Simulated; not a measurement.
# The self-interstitial Cl_i (8-fold void) in NaCl (Fm-3m) at charge +1, part 2 of 2

One charge state (+1) of a self-interstitial in NaCl (Fm-3m), run in a cell of 54 host atoms with 1 Cl put in.

Plane-wave PAW DFT, PBEsol and r2SCAN; relaxation and single points of a defect supercell at fixed charge in a uniform background.

So far: Set-up; Relaxation, PBEsol.

## (2) Relaxation, PBEsol (continued)

Level of this step: plane-wave PAW DFT, PBEsol; relaxation of all atoms of a defect supercell at fixed charge in a uniform background; PAW set soft_1.

Relaxation path:

| step | energy less that of the first step (eV) | largest force component (eV/Å) |
| --- | --- | --- |
| 1 | 0.0000 | 1.4815 |
| 2 | -1.7479 | 0.6370 |
| 3 | -2.2829 | 0.4205 |
| 4 | -2.4246 | 0.2596 |
| 5 | -2.4865 | 0.1606 |
| 6 | -2.5277 | 0.1613 |
| 7 | -2.5773 | 0.1825 |
| 8 | -2.6018 | 0.1426 |
| 9 | -2.6183 | 0.0629 |
| 10 | -2.6203 | 0.0115 |
| 11 | -2.6203 | 0.0115 |

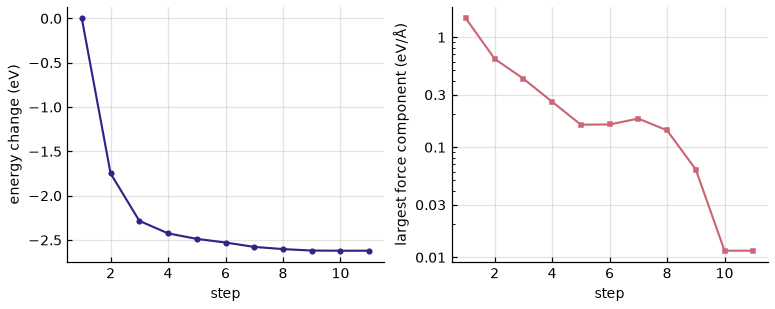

Energy and largest force along the relaxation.

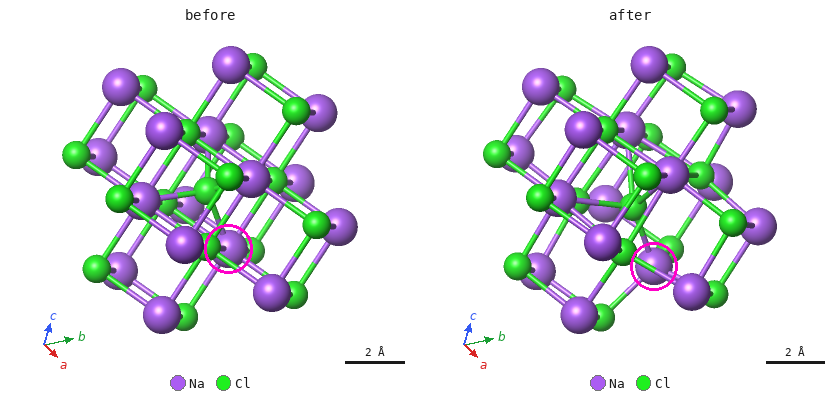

Before and after: the atoms that start within 5 Å of the centre. Na29, which moves most, is ringed if it is among them.

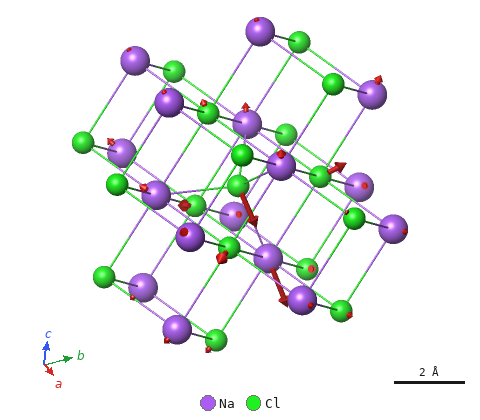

Displacements in the relaxation from the typed sites near the centre, exaggerated, the mean shift taken out; the longest in the cell stands for 0.80 Å.

The atoms that moved most (Å, from the sites as typed, ahead of the random displacement, the mean shift of all atoms taken out):

| atom | dx | dy | dz | length |
| --- | --- | --- | --- | --- |
| Na29 | -0.467 | -0.467 | 0.444 | 0.796 |
| Cl55 | -0.390 | -0.383 | 0.424 | 0.692 |
| Cl24 | -0.198 | 0.311 | 0.123 | 0.388 |
| Cl12 | 0.305 | -0.196 | 0.118 | 0.381 |
| Cl6 | -0.133 | -0.138 | -0.250 | 0.315 |
| Na25 | 0.130 | 0.129 | -0.024 | 0.185 |
| Na37 | 0.030 | 0.180 | -0.020 | 0.183 |
| Na13 | 0.177 | 0.030 | -0.019 | 0.181 |

The largest force component ends at 0.0115 eV/Å, within the tolerance of 0.02 eV/Å. The energy fell by 2.62 eV, counted from the randomly displaced start.

Neighbours of Cl55 at the end:

| atom | distance (Å) |
| --- | --- |
| Na29 | 2.531 |
| Cl6 | 2.636 |
| Cl24 | 2.656 |
| Cl12 | 2.657 |
| Na25 | 2.873 |
| Na19 | 2.907 |
| Na7 | 2.911 |
| Cl2 | 3.251 |

## (3) Levels and charges at this geometry

The relaxed structure is kept and the sampling changed to a 2×2×2 shifted mesh. This run also reports how far each state near the gap is spread, and the spin density at the nuclei.

The sampling is now a 2×2×2 shifted mesh.

The input, qp1_M2.point/input.yaml:

```yaml
crystal:
  checkpoint: "../qp1_M2.relax.run"
  host: checkpoint
total_charge: 1
basis:
  ecutwfc: 420
  xc_grid: 2
hamiltonian:
  xc: pbesol
  pseudopotentials: { kind: paw, paw: { folder: soft_1 }, xc_functional: pbe }
kpoints:
  mp_grid: { grid: [2, 2, 2], shift: [0.5, 0.5, 0.5] }
magnetization:
  spin_polarized: true
  initial_magnetization: 2
  spin_locking: { lock_magnetization: hard }
scf:
  occupations: { method: fermi_dirac, width: 0.01 }
  max_iter: 100
output:
  forces: true
  eigenvalues: true
  charged_corrections:
    epsilon: 2.56
    static_epsilon: 6.02
    defect_position: [0.25, 0.25, 0.916667]
  eigenstates: { localisation: true }
  populations: true
  efg: {}
checkpoint:
  read: "../qp1_M2.relax.run"
  write: "../qp1_M2.point.run"
  compress: false
  write_wavefunctions: false
  write_every: 100000
```

Launch:

```console
dft run input.yaml --threads 4 --pin off --max-ram 7536MiB --backend cpu --events-out ev --progress --plain --runs-dir out
```

Numbers of over 12 decimals in the logs are rounded to 6 here.

Log:

```text
[...]
crystal.checkpoint: the structure is that of <dir>, a `relax` run, at its step 11: its result, under pbesol at a charge of 1 e; 55 atoms read, 0 with a starting moment; crystal.structure_sha256 for this input is
[...]
Crystal: 55 atoms, lattice volume = 1186.628 Å³
Basis set: ecut = 420 eV, 23289 PW (Γ), exchange–correlation on 160×160×160 points (8 copies of the dense FFT grid, shifted against one another)
Bands: 275, of which v1, the nominal top of the filled ones, is band 219 counted from 1 (218 counted from 0)
Symmetry: 1 space group operations
[...]
k-points: 4 of 8 (time reversal used)
[...]
Starting moments: Σ|m| = 2 μB on 55 of 55 sites; this step starts from the density that it was given
[...]
SCF iter   7: F=-69648.466826 eV  HF=-69648.466826 eV  |F-HF|=1.19e-8  |Δ(HF+E_count)|=   1.12e-7  Δρ=5.95e-7 (↑4.77e-7 ↓5.95e-7)  dr2=1.43e-8  dr2_m=7.62e-10  M=2.000 μB ∫|m|=2.059 μB  ethr=2.28e-11  ⟨swp⟩=11.8  Hψ=11191  notcnv=0
SCF 1 converged in 7 iterations: F = -69648.466826 eV  dr2 = 1.43e-8
[...]
SCF converged after 7 iterations
Stability checked in part: among states of this total moment the steps that led to this state did not find it unstable. No probe was made; neither looks for a lower state of another moment (fixed_total_moment; see scf.lower_state_search)
Magnetization: 2.0000 μB (220.0000 up, 218.0000 down)
Absolute magnetization: 2.0594 μB (∫|ρ↑−ρ↓|, with the PAW one-centre terms)
[...]
Per-site moments (μB) at R_I (Å): [(0.00206569, 1.111521), (0.00183374, 1.138330), (5.629221668101717e-5, 1.138330), [... 52 left out ...]
Free energy (F): -69648.466826 eV
[...]
Internal energy: -69648.466826 eV  (E = F + TS)
E sigma→0 (E₀):  -69648.466826 eV
Fermi energy:    1.846206 (↑ 4.119933, ↓ 1.712759) eV
[...]
--- Forces (eV/Å), atoms counted from 1 ---
  atom   1  Na     0.00128433    -0.00204755     0.00056902
  atom   2  Cl     0.00247701     0.00346818     0.00321167
  [... 3 atoms left out ...]
  atom   6  Cl    -0.01954952    -0.01448351    -0.04134202
  atom   7  Na    -0.00219488    -0.00033327    -0.00686058
  [... 4 atoms left out ...]
  atom  12  Cl    -0.03344702     0.05135791     0.00904570
  [... 6 atoms left out ...]
  atom  19  Na     0.00136895    -0.00318578    -0.00559388
  [... 4 atoms left out ...]
  atom  24  Cl     0.05309402    -0.04177303     0.00279026
  atom  25  Na    -0.00138872     0.00002142     0.00011190
  [... 3 atoms left out ...]
  atom  29  Na    -0.00145389    -0.00390163     0.00598877
  atom  30  Cl     0.00150394    -0.00079063    -0.00065482
  [... 24 atoms left out ...]
  atom  55  Cl     0.02190015     0.02543450     0.04983184
  max |Σ_I F_I| component: 1.05e-5 eV/Å
--- PAW observables at the nuclei: V_zz in 10²¹ V/m², potentials from the cell's mean, atoms counted from 1 ---
  [... 2 lines on atoms farther from the defect left out ...]
  atom   2  Cl V_zz =    -1.448468   η = 0.0147   by run symmetry: allowed
            electrostatic potential = -1772.877966 V   contact ρ = 24195.918195 e/Å³   contact ρ_s (e/Å³): all electrons -0.014449, valence -0.013675
  [... 6 lines on atoms farther from the defect left out ...]
  atom   6  Cl V_zz =   +15.998100   η = 0.1258   by run symmetry: allowed
[...]
atom   7  Na V_zz =    +0.214675   η = 0.7171   by run symmetry: allowed
[...]
atom  12  Cl V_zz =   +15.117375   η = 0.1402   by run symmetry: allowed
[...]
atom  19  Na V_zz =    +0.214428   η = 0.7426   by run symmetry: allowed
[...]
atom  24  Cl V_zz =   +15.121540   η = 0.1424   by run symmetry: allowed
[...]
atom  25  Na V_zz =    -0.238693   η = 0.8614   by run symmetry: allowed
[...]
atom  29  Na V_zz =    +0.286845   η = 0.1201   by run symmetry: allowed
[...]
atom  30  Cl V_zz =    +0.301672   η = 0.5674   by run symmetry: allowed
[...]
atom  55  Cl V_zz =   -19.806747   η = 0.0067   by run symmetry: allowed
[...]
--- Charged-cell corrections in eV (Makov–Payne, q = +1.000 e, ε = 2.560 of the electrons, 6.020 with the ions) ---
[...]
E_corr1          = +0.767273  (monopole, q²α_M/2εL)
  F Makov-Payne    = n/a  (the rows are of the electrons' constant alone; dft place-levels tells what screens the charge)
[...]
--- Band table (eV; the first three rows and the last of 8) ---
[...]
[... further k-points left out ...]
--- Löwdin populations: 55 sites ---
  site symbol       q [e]    m [muB]
     0     Na      8.3152     0.0001
     1     Cl      7.6437     0.0027
  [... 3 atoms left out ...]
     5     Cl      7.3812     0.3792
     6     Na      8.3051    -0.0019
  [... 4 atoms left out ...]
    11     Cl      7.3927     0.3654
  [... 6 atoms left out ...]
    18     Na      8.3051    -0.0019
  [... 4 atoms left out ...]
    23     Cl      7.3922     0.3664
    24     Na      8.3044    -0.0017
  [... 3 atoms left out ...]
    28     Na      8.3040    -0.0025
    29     Cl      7.6420     0.0002
  [... 24 atoms left out ...]
    54     Cl      7.0817     0.7513
  spilling = 0.002396 (of n_electrons = 438.000000)
```

The job ended after 72 s (4 threads of Intel Xeon 6975P-C (Granite Rapids), shared host; peak memory 6 GiB; 4.6 min of CPU time).

Under PBEsol at a 2×2×2 shifted mesh the largest force component on this structure is 0.05 eV/Å.

From eigenstates.tsv, first k-point; energies on the run's zero. The participation number counts the atoms that a state is spread over, of 55; bands count from 0.

| spin | band | energy (eV) | occupation | participation | largest share on | share |
| --- | --- | --- | --- | --- | --- | --- |
| down | 212 | 1.153 | 1.00 | 17.5 | Cl16 | 0.11 |
| down | 213 | 1.171 | 1.00 | 21.1 | Cl2 | 0.11 |
| down | 214 | 1.197 | 1.00 | 22.3 | Cl42 | 0.07 |
| down | 215 | 1.222 | 1.00 | 17.5 | Cl2 | 0.16 |
| down | 216 | 1.299 | 1.00 | 25.9 | Cl4 | 0.06 |
| down | 217 | 1.316 | 1.00 | 25.8 | Cl4 | 0.07 |
| down | 218 | 2.126 | 0.00 | 3.6 | Cl55 | 0.36 |
| down | 219 | 2.264 | 0.00 | 4.0 | Cl55 | 0.35 |
| down | 220 | 6.667 | 0.00 | 53.2 | Na29 | 0.03 |
| down | 221 | 7.883 | 0.00 | 53.1 | Na29 | 0.03 |
| down | 222 | 8.297 | 0.00 | 45.8 | Na29 | 0.06 |
| up | 214 | 1.185 | 1.00 | 22.2 | Cl44 | 0.06 |
| up | 215 | 1.201 | 1.00 | 21.9 | Cl2 | 0.09 |
| up | 216 | 1.287 | 1.00 | 25.2 | Cl26 | 0.06 |
| up | 217 | 1.303 | 1.00 | 26.9 | Cl4 | 0.06 |
| up | 218 | 1.411 | 1.00 | 5.0 | Cl6 | 0.32 |
| up | 219 | 1.573 | 1.00 | 5.4 | Cl55 | 0.26 |
| up | 220 | 6.654 | 0.00 | 53.3 | Na29 | 0.03 |
| up | 221 | 7.867 | 0.00 | 52.9 | Na29 | 0.03 |
| up | 222 | 8.286 | 0.00 | 45.9 | Na29 | 0.06 |
| up | 223 | 8.358 | 0.00 | 46.8 | Cl12 | 0.03 |
| up | 224 | 8.375 | 0.00 | 46.5 | Na25 | 0.06 |

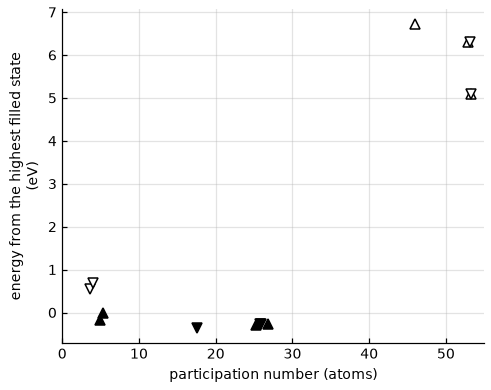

States next to the filling edge at the first k-point: energy against spread. Filled marks are occupied, open marks empty; triangles up and down are the spins.

Under PBEsol at the first k-point of a 2×2×2 shifted mesh, the highest filled state is spin up, spread over 5 of 55 atoms, and the lowest empty one, 0.55 eV above it, is spin down, spread over 4 of 55 atoms.

Löwdin populations of the atoms near the centre, and their excess over far atoms of the same element, which can also hold differences between inequivalent host sites (the log counts sites from 0):

| atom | distance from the centre (Å) | electrons | excess |
| --- | --- | --- | --- |
| Cl55 | 0.69 | 7.082 | -0.554 |
| Cl2 | 2.56 | 7.644 | 0.008 |
| Na25 | 2.56 | 8.304 | -0.007 |
| Na19 | 2.57 | 8.305 | -0.006 |
| Na7 | 2.57 | 8.305 | -0.006 |
| Cl6 | 2.73 | 7.381 | -0.255 |
| Cl12 | 2.79 | 7.393 | -0.243 |
| Cl24 | 2.79 | 7.392 | -0.244 |

The largest moments in the atoms' spheres: Cl55 0.64, Cl6 0.32, Cl24 0.31, Cl12 0.31, Cl54 0.04, Cl42 0.03 μB.

Isotropic hyperfine couplings from the contact spin densities (Fermi contact term with core polarisation, no dipolar part), the largest:

| atom | isotope | distance from the centre (Å) | contact spin density (e/Å³) | A (MHz) |
| --- | --- | --- | --- | --- |
| Cl6 | 35Cl | 2.73 | 0.666 | 21.6 |
| Cl12 | 35Cl | 2.79 | 0.636 | 20.7 |
| Cl24 | 35Cl | 2.79 | 0.634 | 20.6 |
| Cl55 | 35Cl | 0.69 | 0.246 | 8.0 |
| Cl54 | 35Cl | 6.10 | 0.0653 | 2.1 |
| Na29 | 23Na | 3.22 | -0.0225 | -2.0 |
| Cl42 | 35Cl | 6.08 | 0.0469 | 1.5 |
| Cl18 | 35Cl | 6.08 | 0.0456 | 1.5 |
| Na13 | 23Na | 4.79 | 0.0112 | 1.0 |
| Na37 | 23Na | 4.79 | 0.0111 | 1.0 |

## (4) Single point, r2SCAN

r2SCAN on the same structure is run to see how far the result rests on the functional, though not on the errors that semilocal functionals share; the sampling changes too, to one point at (¼, ¼, ¼), so differences hold both changes. This run also reports how far each state near the gap is spread, and the spin density at the nuclei.

The sampling is now one point at (¼, ¼, ¼).

The input, qp1_M2.r2scan/input.yaml:

```yaml
crystal:
  checkpoint: "../qp1_M2.relax.run"
  host: checkpoint
total_charge: 1
basis:
  ecutwfc: 500
  xc_grid: 2
hamiltonian:
  xc: r2scan
  pseudopotentials: { kind: paw, paw: { folder: soft_1 } }
kpoints:
  mp_grid: { grid: [1, 1, 1], shift: [0.25, 0.25, 0.25] }
magnetization:
  spin_polarized: true
  initial_magnetization: 2
  spin_locking: { lock_magnetization: hard }
scf:
  occupations: { method: fermi_dirac, width: 0.01 }
  max_iter: 100
output:
  forces: true
  eigenvalues: true
  charged_corrections:
    epsilon: 2.56
    static_epsilon: 6.02
    defect_position: [0.25, 0.25, 0.916667]
  eigenstates: { localisation: true }
  populations: true
  efg: {}
  band_densities: [{ bands: [v1, v1] }, { bands: [c1, c1] }]
  write_density: true
  write_potential: true
  volumetric_format: npy
checkpoint:
  write: "../qp1_M2.r2scan.run"
  compress: false
  write_wavefunctions: false
  write_every: 100000
```

Log:

```text
[...]
Warning: This run holds its total moment fixed (magnetization.spin_locking.lock_magnetization: hard) and mixes its density by anderson or broyden (scf.mixing.algorithm, typed or taken by auto). [...]
[...]
Crystal: 55 atoms, lattice volume = 1186.628 Å³
Basis set: ecut = 500 eV, 30155 PW (Γ), exchange–correlation on 180×180×180 points (8 copies of the dense FFT grid, shifted against one another)
Bands: 275, of which v1, the nominal top of the filled ones, is band 219 counted from 1 (218 counted from 0)
Symmetry: 1 space group operations
[...]
k-points: 1
[...]
Starting moments: Σ|m| = 2 μB on 4 of 55 sites
[...]
E_corr1          = +0.767273  (monopole, q²α_M/2εL)
[...]
--- Band table (eV) ---
[...]
--- Löwdin populations: 55 sites ---
  site symbol       q [e]    m [muB]
     0     Na      8.2954    -0.0004
     1     Cl      7.6709     0.0004
  [... 3 atoms left out ...]
     5     Cl      7.3856     0.3979
     6     Na      8.2855    -0.0026
  [... 4 atoms left out ...]
    11     Cl      7.4118     0.3652
  [... 6 atoms left out ...]
    18     Na      8.2855    -0.0026
  [... 4 atoms left out ...]
    23     Cl      7.4112     0.3663
    24     Na      8.2852    -0.0022
  [... 3 atoms left out ...]
    28     Na      8.2863    -0.0034
    29     Cl      7.6678    -0.0004
  [... 24 atoms left out ...]
    54     Cl      7.0706     0.7779
  spilling = 0.002088 (of n_electrons = 438.000000)
--- Band densities, each state counted as filled ---
  window                                       electrons  max residual (eV)  cut levels
  bands: [v1, v1]                    1.000000 + 1.000000             1.4e-4           0
  bands: [c1, c1]                    1.000000 + 1.000000             1.2e-4           0
[key lines of the parts left out:]
SCF converged after 17 iterations
Magnetization: 2.0000 μB (220.0000 up, 218.0000 down)
Free energy (F): -70643.755816 eV
Fermi energy:    1.587871 (↑ 4.174554, ↓ 1.515957) eV
```

Wall time 58 s (4 threads); peak memory 4.7 GiB.

Under r2SCAN at one point at (¼, ¼, ¼) the largest force component on this structure is 0.05 eV/Å.

Under r2SCAN at one point at (¼, ¼, ¼), the highest filled state is spin up, spread over 6 of 55 atoms, and the lowest empty one, 0.95 eV above it, is spin down, spread over 4 of 55 atoms.

The largest moments in the atoms' spheres: Cl55 0.68, Cl6 0.34, Cl24 0.32, Cl12 0.32, Cl54 0.04, Cl42 0.03 μB.

Isotropic hyperfine couplings from the contact spin densities (Fermi contact term with core polarisation, no dipolar part), the largest:

| atom | isotope | distance from the centre (Å) | contact spin density (e/Å³) | A (MHz) |
| --- | --- | --- | --- | --- |
| Cl55 | 35Cl | 0.69 | 1.25 | 40.4 |
| Cl6 | 35Cl | 2.73 | 1.21 | 39.2 |
| Cl24 | 35Cl | 2.79 | 1.09 | 35.5 |
| Cl12 | 35Cl | 2.79 | 1.09 | 35.5 |
| Cl54 | 35Cl | 6.10 | 0.129 | 4.2 |

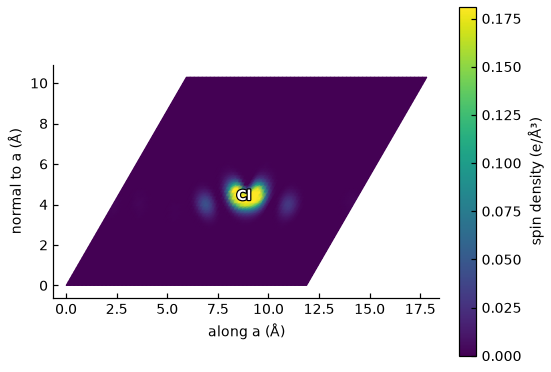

Spin density in the ac plane at fractional y = 0.250, through the centre, with atoms of Cl within 0.45 Å of it.

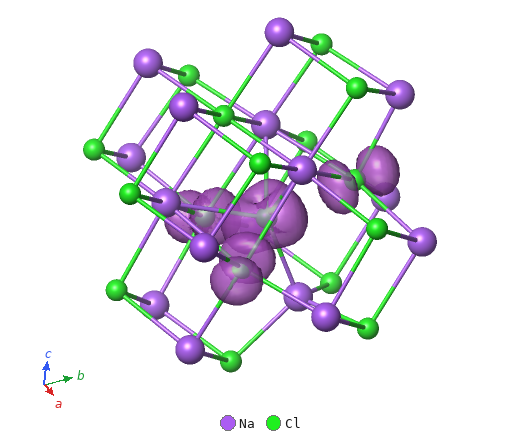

Surface of spin density = 0.042 e/Å³, which holds about 70 % of the integral of its size. Atoms within 5.5 Å of the centre are drawn.

From the caveats of place-levels on the PBEsol run of this state at a 2×2×2 shifted mesh, each cut to its opening words:

- charge +1 (2 μB): its displacements don't fall off away from the defect: farther atoms stand 0.048 Å off the host's places

## (5) Summary of results

| Property | Result |
| --- | --- |
| charge | +1 |
| total moment | 2.00 μB, locked in the input |
| energy over the lowest state of this charge, uncorrected | 1.38 eV |
| energy gained in the first finished relaxation of this state as set up | 2.62 eV, from the start as set up |
| largest displacement from the places given at the start (PBEsol) | 0.80 Å |
| neighbours of Cl55 (PBEsol) | Na 2.53, Cl 2.64, Cl 2.66, Cl 2.66, Na 2.87, Na 2.91, Na 2.91 Å |
| correction by place-levels, image charge and alignment (PBEsol) | 0.48 eV |
| highest filled state at the first k-point (PBEsol, 2×2×2 shifted mesh) | spin up, spread over 5 of 55 atoms |
| lowest empty state at the first k-point (PBEsol, 2×2×2 shifted mesh) | 0.55 eV above it, spin down, spread over 4 of 55 atoms |
| largest moment in an atom's sphere (PBEsol, 2×2×2 shifted mesh) | 0.64 μB on Cl55 |
| largest contact hyperfine coupling (PBEsol, 2×2×2 shifted mesh) | 22 MHz (35Cl, Cl6) |
| highest filled state at the first k-point (r2SCAN, one point at (¼, ¼, ¼)) | spin up, spread over 6 of 55 atoms |
| lowest empty state at the first k-point (r2SCAN, one point at (¼, ¼, ¼)) | 0.95 eV above it, spin down, spread over 4 of 55 atoms |
| largest moment in an atom's sphere (r2SCAN, one point at (¼, ¼, ¼)) | 0.68 μB on Cl55 |
| largest contact hyperfine coupling (r2SCAN, one point at (¼, ¼, ¼)) | 40 MHz (35Cl, Cl55) |

At charge +1 the cell relaxes by 2.62 eV from its start (a figure that depends in part on that start) in its first finished relaxation; after the last one (PBEsol) atoms stand up to 0.80 Å from the places given at the start; at the first k-point (PBEsol, 2×2×2 shifted mesh) the highest filled state is spread over 5 of 55 atoms and the lowest empty one lies 0.55 eV above it. place-levels (PBEsol) holds charge +1 at 0 μB (lowest) and 2 μB (1.35 eV over the lowest), and puts (+1/0) at 1.48 eV above the valence top, with a gap of 5.01 eV. Another run of this charge, with another spin or start, lies 1.38 eV lower under PBEsol at a 2×2×2 shifted mesh, so this is not the ground state. The energy fell by 2.620 eV from the randomly displaced start; against the sites as typed, Na29 ends farthest off, by 0.80 Å, once the mean shift is taken out. Cl55 ends 0.69 Å from where it was put, so the defect's name tells the start alone. Keep in mind (PBEsol results): PBEsol makes the gap too small and tends to spread out bound carriers.

[Logs are printed without paths, hosts, clocks, repeated set-up lines and the standing remarks that a program may print on its own settings, such as how far it seeks lower states.]

[Hosts, paths, dates, database ids (printed as entryN), source tags and the programs' standing remarks are cut or masked in the printed files.]

[A defect's name tells the site on which it was built; relaxed atoms can leave that site.]

[For some hosts the program warned that the k-mesh of the response run may be too coarse for force constants and the static dielectric constant; such warnings are not shown here.]
